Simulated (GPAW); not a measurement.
# Energy-loss spectra of SiC (Moissanite 3C) at finite momentum

What would EELS show for SiC (Moissanite 3C) at finite q?

Main program and level: GPAW 26.7.0; DFT, revPBE, plane-wave PAW (GPAW data sets), scalar-relativistic, RPA, finite momentum transfer.

## (1) The structure

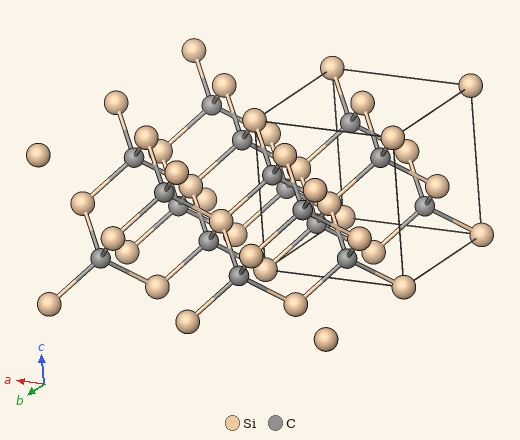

Start, viewed from a free direction; silicon light orange, carbon grey. 2×2×1 cells are drawn. This picture shows the conventional cell, with its axes. Bonds to atoms that aren't drawn are left out. Some periodic images of atoms are drawn too.

Structure file:

```
Si C
1.0
     0.00000    2.17900    2.17900
     2.17900    0.00000    2.17900
     2.17900    2.17900    0.00000
Si C
1 1
Direct
  0.00000 0.00000 0.00000
  0.75000 0.75000 0.75000
```

## (2) Bands for the response

At the fixed density, many empty bands are solved on the mesh of the response, since the spectrum sums over them.

This step: DFT, revPBE, plane-wave PAW (GPAW data sets), scalar-relativistic, bands at fixed density (GPAW 26.7.0).

nscf.py reads:

```python
from ase.dft.bandgap import bandgap
from gpaw import GPAW, FermiDirac

calc = GPAW('gs.gpw').fixed_density(kpts={'size': (16, 16, 16), 'gamma': True}, nbands=22, convergence={'bands': 16},
                                    occupations=FermiDirac(0.001), txt='nscf.txt')
print('gap (eV)', bandgap(calc, output=None)[0])
print('direct gap (eV)', bandgap(calc, direct=True, output=None)[0])
calc.write('full.gpw', mode='all')
```

On the command line:

```console
OMP_NUM_THREADS=1 python nscf.py
```

Numbers of over 12 decimals in the logs are rounded to 6 here.

The program printed:

```text
Diagonalizing LCAO Hamiltonian
Converting LCAO to pw mode
convergence criteria:
- Maximum integral of absolute [eigenst]ate change: 4e-08 eV^2 / valence electron
maximum number of iterations: 150

SCF iterations
|iter     |      energy | eigst |  dens |
|iter:   1||             | +2.90 |       |
|iter:   2||             | +1.13 |       |
|iter:   3||             | -1.28 |       |
|iter:   4||             | -3.04 |       |
|iter:   5||             | -5.05 |       |
|iter:   6||             | -6.57 |       |
|iter:   7||             | -7.75c|       |
SCF steps: 7
  __  _  _
 | _ |_)|_||  |
 |__||  | ||/\| - 26.7.0

Versions:
  Python: 3.12.14
  ASE:    3.29.0
  Numpy:  2.5.5
  Scipy:  1.18.1
  Libxc:  7.0.0

Input parameters:
  mode=PW(ecut=500.0),
  convergence={'bands': 16},
  gpts=array([16, 16, 16]),
  kpts=MonkhorstPack(size=(16, 16, 16), gamma=True),
  maxiter=150,
  nbands=22,
  occupations=Occupations(name='fermi-dirac', width=0.001, fixmagmom=False),
  parallel={},
  xc=XC(name='revPBE')

--- standard output ---
gap (eV) 1.353565
direct gap (eV) 4.548912
```

The job ended after 17 s (1 thread of Arm Neoverse V2, shared host; peak memory 0.17 GiB).

This step gave:

| Quantity | Value |
| --- | --- |
| gap on the k-mesh | 1.354 eV |
| direct gap on the mesh | 4.549 eV |

## (3) Loss at finite momentum

The inverse dielectric function at finite momentum is what electrons and inelastic X-rays measure.

This step: DFT, revPBE, plane-wave PAW (GPAW data sets), scalar-relativistic, RPA, finite momentum transfer (GPAW 26.7.0).

eels.py reads:

```python
import numpy as np
from gpaw.response.df import DielectricFunction

df = DielectricFunction('full.gpw', frequencies={'type': 'nonlinear', 'domega0': 0.03, 'omega2': 8},
                        ecut=80,
                        eta=0.15,
                        nbands=16,
                        txt='df.txt')
for i, q_c in enumerate([[0.0625000000, 0.0625000000, 0.0000000000], [0.1250000000, 0.1250000000, 0.0000000000], [0.1875000000, 0.1875000000, 0.0000000000], [0.3750000000, 0.3750000000, 0.0000000000], [0.5000000000, 0.5000000000, 0.0000000000]]):
    df.get_eels_spectrum(xc='RPA', q_c=np.array(q_c), filename=f'eels_{i}.csv')
```

On the command line:

```console
OMP_NUM_THREADS=1 python eels.py
```

The program printed:

```text
Using integrator: PointIntegrator
NonLinearFrequencyDescriptor(from 0.000 to 49.845 eV, 465 points)
Nonperiodic BCs:  [False False False]
Using integrator: PointIntegrator
NonLinearFrequencyDescriptor(from 0.000 to 49.845 eV, 465 points)
Nonperiodic BCs:  [False False False]

Calculating chi0 body with:
    Ground state adapter containing:
    Number of spins: 1
    Number of kpoints: 4096
    Number of irreducible kpoints: 145
    Number of completely occupied states: 4
    Number of partially occupied states: 4

    Linear response parametrization:
    q_c: [0.0625, 0.0625, 0.0]
    Number of frequency points: 465
    Planewave cutoff: 80.0
    Number of bands: 16
    Number of planewaves: 27
    Broadening (eta): 0.15

Integrating chi0 body.

Symmetries of q_c:
    Direct symmetries (Uq -> q): 4
    Indirect symmetries (TUq -> q): 4
In total 8 allowed symmetries.

648 groups of equivalent kpoints. 84.1796875% reduction.

Integral kind: spectral function
```

Wall time 18 s (1 thread); peak memory 0.23 GiB.

This step gave:

| Property | Result |
| --- | --- |
| centre of weight of the strongest loss peak in the window | 23.10 eV |

The loss function −Im 1/ε(q,E) has structure finer than the step of the table below, so its rows give means over 2.5 eV, whole bins alone (the curve runs from 0 to 29.9 eV). Peaks (eV: height): q = 0.18 Å⁻¹ 22.58: 3.64; q = 0.36 Å⁻¹ 22.16: 3.38, 24.97: 3.19; q = 0.54 Å⁻¹ 25.13: 2.91; q = 1.08 Å⁻¹ 20.44: 1.25, 27.64: 1.81; q = 1.44 Å⁻¹ 22.72: 0.966, 28.55: 1.50.

The momentum lies along (0.00, 0.00, 1.00). Loss function −Im 1/ε(q,E) against energy loss; means over each step:

```
energy loss (eV)  q = 0.18 Å⁻¹  q = 0.36 Å⁻¹  q = 0.54 Å⁻¹  q = 1.08 Å⁻¹  q = 1.44 Å⁻¹
             2.5       0.00199       0.00197       0.00235       0.00652       0.00587
             5.0        0.0185        0.0206        0.0240        0.0247        0.0193
             7.5        0.0734        0.0715        0.0685        0.0726        0.0712
            10.0         0.124         0.120         0.120         0.108         0.111
            12.5         0.213         0.208         0.194         0.162         0.145
            15.0         0.349         0.348         0.331         0.238         0.217
            17.5         0.601         0.627         0.667         0.564         0.443
            20.0          1.59          1.47          1.32          1.12         0.767
            22.5          3.40          3.05          2.52          1.06         0.870
            25.0          2.69          2.65          2.60          1.49         0.814
            27.5         0.975          1.19          1.46          1.69          1.21
```

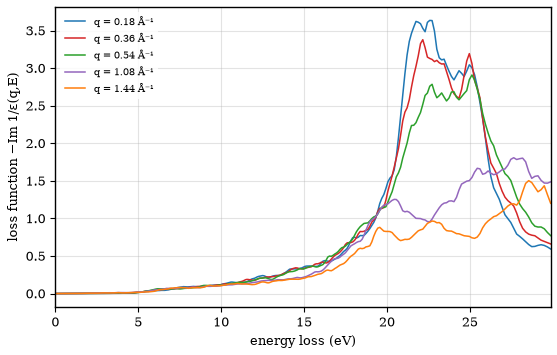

Loss function −Im 1/ε(q,E) against energy loss.

## (4) Loss with ALDA

The adiabatic LDA kernel adds short-range exchange and correlation to the response; in crystals it binds no excitons.

This step: DFT, revPBE, plane-wave PAW (GPAW data sets), scalar-relativistic, linear-response TDDFT with the ALDA kernel, finite momentum transfer (GPAW 26.7.0).

eels.py reads:

```python
import numpy as np
from gpaw.response.df import DielectricFunction

df = DielectricFunction('full.gpw', frequencies={'type': 'nonlinear', 'domega0': 0.03, 'omega2': 8},
                        ecut=80,
                        eta=0.15,
                        nbands=16,
                        txt='df.txt')
for i, q_c in enumerate([[0.2500000000, 0.0000000000, 0.0000000000], [0.5000000000, 0.0000000000, 0.0000000000]]):
    df.get_eels_spectrum(xc='ALDA', q_c=np.array(q_c), filename=f'eels_{i}.csv')
```

On the command line:

```console
OMP_NUM_THREADS=1 python eels.py
```

The program printed:

```text
Using integrator: PointIntegrator
NonLinearFrequencyDescriptor(from 0.000 to 49.845 eV, 465 points)
Nonperiodic BCs:  [False False False]
Using integrator: PointIntegrator
NonLinearFrequencyDescriptor(from 0.000 to 49.845 eV, 465 points)
Nonperiodic BCs:  [False False False]

Calculating chi0 body with:
    Ground state adapter containing:
    Number of spins: 1
    Number of kpoints: 4096
    Number of irreducible kpoints: 145
    Number of completely occupied states: 4
    Number of partially occupied states: 4

    Linear response parametrization:
    q_c: [0.25, 0.0, 0.0]
    Number of frequency points: 465
    Planewave cutoff: 80.0
    Number of bands: 16
    Number of planewaves: 34
    Broadening (eta): 0.15

Integrating chi0 body.

Symmetries of q_c:
    Direct symmetries (Uq -> q): 6
    Indirect symmetries (TUq -> q): 0
In total 6 allowed symmetries.

816 groups of equivalent kpoints. 80.078125% reduction.

Integral kind: spectral function
```

The job ended after 9.4 s (1 thread; peak memory 0.36 GiB).

Read-outs, printed or worked out from the files:

```
centre of weight of the strongest loss peak in the window : 24.25 eV
```

The loss function −Im 1/ε(q,E) has structure finer than the step of the table below, so its rows give means over 2 eV, whole bins alone (the curve runs from 0 to 29.9 eV). Peaks (eV: height): q = 0.62 Å⁻¹ 24.8: 3.60; q = 1.25 Å⁻¹ 26.9: 1.62.

The momentum lies along (-0.58, 0.58, 0.58). Table of loss function −Im 1/ε(q,E) by energy loss; means over each step:

```
energy loss (eV)  q = 0.62 Å⁻¹  q = 1.25 Å⁻¹
               2       0.00129       0.00115
               4       0.00585       0.00482
               6        0.0218        0.0122
               8        0.0635        0.0367
              10        0.0963        0.0905
              12         0.165         0.181
              14         0.251         0.194
              16         0.350         0.301
              18         0.680         0.595
              20          1.39         0.931
              22          2.15          1.08
              24          2.93          1.25
              26          2.41          1.49
              28          1.09          1.45
```

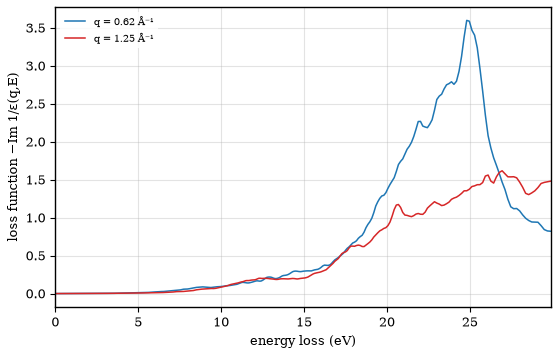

Loss function −Im 1/ε(q,E) against energy loss.

## (5) Outcome

| Quantity | Value |
| --- | --- |
| centre of weight of the strongest loss peak in the window (loss at finite momentum, q = 0.18 per Å) | 23.1 eV |
| centre of weight of the strongest loss peak in the window (loss with ALDA, q = 0.62 per Å) | 24.3 eV |

**Reading.** At q = 0.18 Å⁻¹ the loss function has distinct maxima near 22.6 eV and 25.0 eV. Heights and fine structure depend on the k-mesh and the broadening typed. The window ends at 30 eV, and stronger loss can lie above it. Excitons are missing, and the revPBE gap sets the onset of loss too low as a rule. Besides steps told in other documents, this task had 2 runs with a known fault of program or setting; those not told in a step above aren't shown.

[Machine, clock and banner lines and Python warnings are left out of the logs.]

[Logs are printed without paths, hosts, clocks, repeated set-up lines and the standing remarks that a program may print on its own settings, such as how far it seeks lower states.]

[Hosts, paths, dates, database ids (printed as entryN), source tags and the programs' standing remarks are cut or masked in the printed files.]
